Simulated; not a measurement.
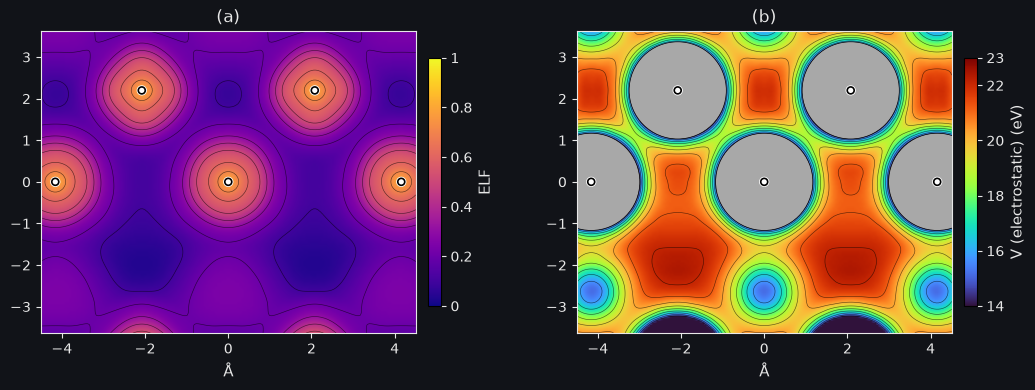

The picture shows: Au (interface cell). (a) electron localisation function; (b) electrostatic potential (local pseudopotential plus Hartree) felt by an electron on the (001) plane of the calculation cell. Circles mark the nuclei in the plane (Au). Grey discs cover the atomic cores in the potential map.

Computed pressure about −2 GPa in this cell.

Theory: DFT PBE, scalar-relativistic, plane waves, PAW.

In a PAW calculation such maps are meaningful between the atoms, not at the nuclei.

Input file:

```
crystal:
  lattice:
    - [4.158113303, 0.0, 0.0]
    - [0.0, 6.5745544032, 0.0]
    - [0.0, 0.0, 13.4491088064]
  atoms:
    - { symbol: Au, position: [0.0, 0.0, 0.0] }
    - { symbol: Au, position: [0.0, 0.6, 0.0977693689] }
    - { symbol: Au, position: [0.0, 0.4, 0.3910774757] }
    - { symbol: Au, position: [0.5, 0.3, 0.9944234223] }
    - { symbol: Au, position: [0.5, 0.9, 0.1466540534] }
    - { symbol: Au, position: [0.5, 0.1, 0.3421927912] }
    - { symbol: Au, position: [0.5, 0.7, 0.4944234223] }
    - { symbol: Au, position: [0.5, 0.5, 0.2444234223] }
    - { symbol: Au, position: [0.0, 0.2, 0.1955387379] }
    - { symbol: Au, position: [0.0, 0.8, 0.2933081068] }
    - { symbol: Au, position: [0.0, 0.6, 0.8910774757] }
    - { symbol: Au, position: [0.0, 0.4, 0.5977693689] }
    - { symbol: Au, position: [0.5, 0.9, 0.8421927912] }
    - { symbol: Au, position: [0.5, 0.1, 0.6466540534] }
    - { symbol: Au, position: [0.5, 0.5, 0.7444234223] }
    - { symbol: Au, position: [0.0, 0.2, 0.7933081068] }
    - { symbol: Au, position: [0.0, 0.8, 0.6955387379] }
    - { symbol: Au, position: [0.0, 1.0, 0.5] }
basis:
  ecutwfc: 420
kpoints:
  mp_grid: { grid: [8, 6, 3] }
hamiltonian:
  xc: pbe
scf:
  occupations: { method: gaussian, width: 0.1 }
output:
  forces: true
  stress: true
  eigenvalues: true
  populations: true
  write_density: true
  write_potential: true
  elf: true
  volumetric_format: npy
relax:
  adjacent_minimum: "off"
  f_tol: 0.02
  max_steps: 60
  cell: { fix: [a, b, alpha, beta, gamma], stress_tol: 0.1 }
```

Run with:

```sh
dft run input.yaml --threads 4 --pin off --max-ram 11264MiB --backend cpu --events-out ev --progress --plain --runs-dir out
```

The fields are those of the run's last geometry, not of the input's.

Interpret the plot.

Answer.
- The section cuts through Au sites.
- Au–Au (3.03 Å): the ELF is about 0.20 at the midpoint; no localised pair shows between them.
- The features right at Au lie inside the PAW spheres, where the map follows smoothed inner orbitals and isn't to be read closely.
- Outside the cores the potential energy rises away from the atoms and is highest about 2.2 Å from the nearest atoms; its zero is arbitrary.

Run time: a run of the PBE cell relaxation behind this (18 atoms in its input) took 9.1 min (wall time) on 4 threads of Arm Neoverse V2, with a peak memory of 2.9 GiB. The host was shared, and the program was a development build.
